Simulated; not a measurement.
# How the atoms sit in YP₃O₉

YP₃O₉ (space group Cc, No. 9); a = 14.240 Å, b = 6.749 Å, c = 10.112 Å and β = 127.5°. The picture shows the structure after relaxing cell and atoms with PBEsol.

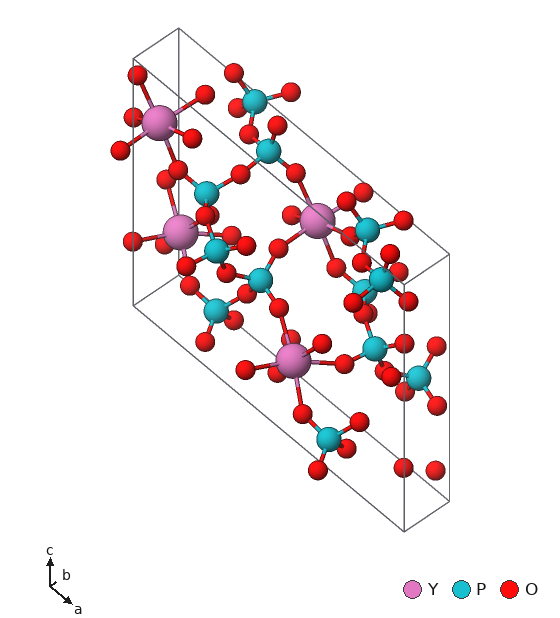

The frame is the conventional cell. Atoms beyond the cell are drawn where they complete the neighbours of those inside.

Each Y has six O neighbours, 2.21–2.25 Å away, at the corners of a distorted octahedron. Around each P lie four O, at the corners of a distorted tetrahedron, 1.49–1.61 Å away. No two YO₆ octahedra have an atom in common. The PO₄ tetrahedra share corners with one another. The bonds link all atoms into one three-dimensional net.

With 4 formula units in a cell of 771.2 Å³ the density is 2.81 g/cm³. The run says nothing on whether this crystal structure is the stable one.

Cost of the run (cell relaxation, PBEsol, YP3O9, 26 atoms, k-mesh 5×5×4, cutoff 420 eV): 5.6 min of wall time on 4 threads of Intel Xeon Platinum 8488C (Sapphire Rapids), shared host.
